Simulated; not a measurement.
**A point defect in SrTiO3: densities and their changes**

Supercell: a = 7.81 Å, b = 7.81 Å, c = 7.81 Å, α = 90.00°, β = 90.00°, γ = 90.00°.

These are results of DFT PBE, scalar-relativistic, plane waves, PAW, not measurements.

Core electrons are frozen (PAW), so the maps are meaningful between the atoms, not at the nuclei.

Part 1: The defect

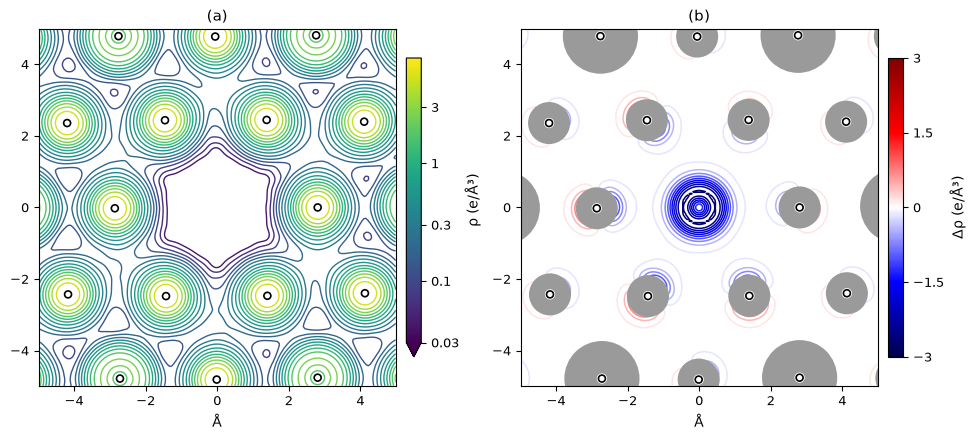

A point defect in SrTiO3, in a 40-site supercell (relaxed): (a) valence pseudo-density and (b) its difference from the perfect crystal, on a plane through the defect site (centre) and two of its neighbours; periodic copies of the defect may show near the edges. Circles mark nuclei; grey discs cover the cores in (b).

Host space group Pm-3m; k mesh 2×2×2, Gaussian smearing of 0.05 eV; spin-polarised. Periodic copies of the defect are only 7.8 Å apart, so its states may overlap. The defect started at one place with small seeded moments; other sites and spin states weren't tried.

**Which defect is it: a strontium vacancy, an oxygen vacancy or a titanium vacancy?**

A strontium vacancy: the site holds no atom, and the density that its bonds or shells gave is missing. Counted by group (filled d shells left out), the cell holds 2 valence electrons fewer than the perfect one.

Part 2: Spin

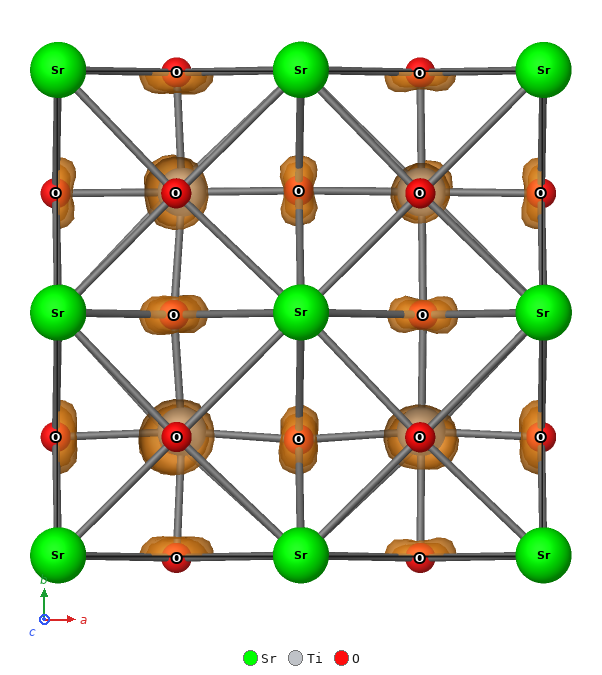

A strontium vacancy in SrTiO3 (40-site supercell, relaxed). Spin density (up less down): orange surfaces at +0.02, none at −0.02 e/Å³, in the supercell (defect at the centre) seen along the c axis.

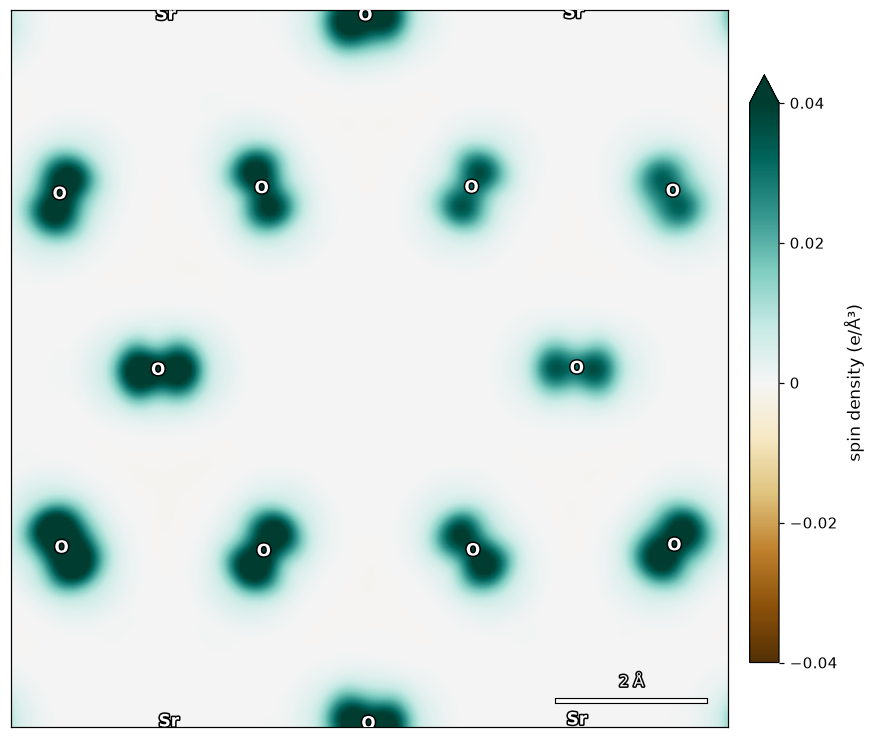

Also shown: a map on a plane through the defect site (centre) and two of its neighbours; periodic copies of the defect may show near the edges.

**What does the spin density show?**

The supercell carries 0.6 μB, not a whole number, so levels are partly filled under the smearing.
The unpaired spin is spread over 24 of the cell's 24 O atoms, so it isn't localised in this cell: about 50 % lies on the twelve atoms within 2.9 Å of the site, out of 39.
Shares are sums over atomic cells sized by the Bader volumes.
The cell has no gap at its Fermi level, so the moment rests on partly filled levels; PBE's spreading of carriers and the small cell can cause this, and an isolated defect may keep a whole moment.
Semilocal functionals spread out holes in oxides and halides, where they can trap themselves on one or two anions.

Part 3: States near the Fermi level

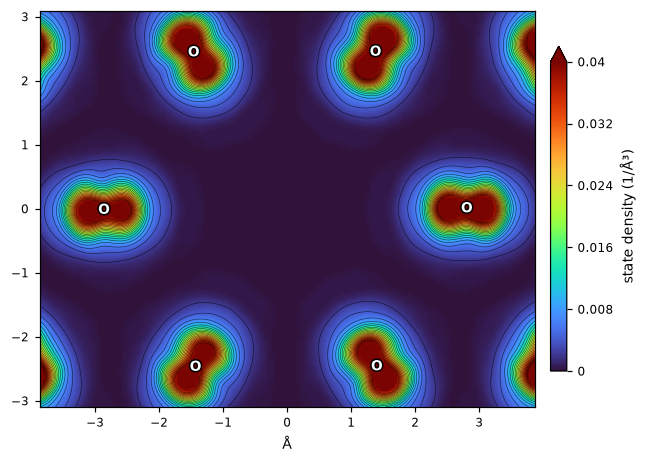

A strontium vacancy in SrTiO3 (40-site supercell, relaxed). Density of the Kohn–Sham states between −0.25 and +0.25 eV from the Fermi level, scaled to one electron: a map on a plane through the defect site (centre) and two of its neighbours; periodic copies of the defect may show near the edges.

**Describe this state.**

The summed density of these states is spread over much of the cell: about 45 % lies on the twelve atoms within 2.9 Å of the site, out of 39. Shares are sums over atomic cells sized by the Bader volumes. Projected on a minimal set of atomic orbitals, a measure other than the cells, its character is O 2p (over 95 %). The window holds 3.0 one-electron states a cell. The perfect supercell's gap on this k mesh is 1.9 eV (semilocal functionals narrow gaps, and a coarse mesh can miss the band edges). The defect cell has no gap at its Fermi level, and these states belong to a host band.

Part 4: Changing the charge

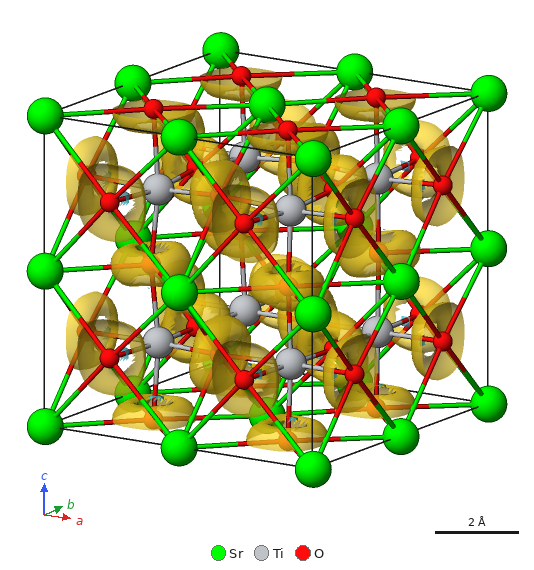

A strontium vacancy in SrTiO3 (40-site supercell, charge −1 at the neutral defect's positions). Change of density from the neutral defect, for each electron added, positive where density is gained: yellow surfaces at +0.004 and cyan ones at −0.004 1/Å³, in the supercell (defect at the centre) seen at an oblique angle (the regions close to the nuclei are left out). Cores are masked to 1.0 Å (Sr), 1.0 Å (Ti) and 0.6 Å (O).

Host space group Pm-3m; k mesh 2×2×2, Gaussian smearing of 0.05 eV; spin-polarised; the charge is compensated by a uniform background, with no correction for the cell's size. Periodic copies of the defect are only 7.8 Å apart, so its states may overlap. The defect started at one place with small seeded moments; other sites and spin states weren't tried.

**Does the defect hold the charge?**

The map is the change of the whole density, so it holds the host's screening as well as the carrier: under 10 % of it stands above the even share that like atoms far from the site hold, and about 40 % lies on the twelve atoms within 2.9 Å of the site, out of 39.
- Shares are sums over atomic cells sized by the Bader volumes.
- The moment goes from 0.6 to 0.8 μB; a value that isn't whole means levels partly filled under the smearing.
- The charged cell has no gap at its Fermi level and the moment changes by less than the charge: the charge is exchanged largely with partly filled bands or levels, so in this small cell it isn't a clean charge state of the defect, whatever the isolated defect does.
- The neutral cell has no gap at its Fermi level: its highest electrons sit in a partly filled band, so moments needn't be whole; PBE's narrow gaps, its spreading of carriers and the small cell can add to this.

Run times: 5.7 min (neutral defect), 10 s (perfect supercell), 3.7 min (state densities) and 5.2 min (charged defect), on 4 threads of Arm Neoverse N1 (shared host).
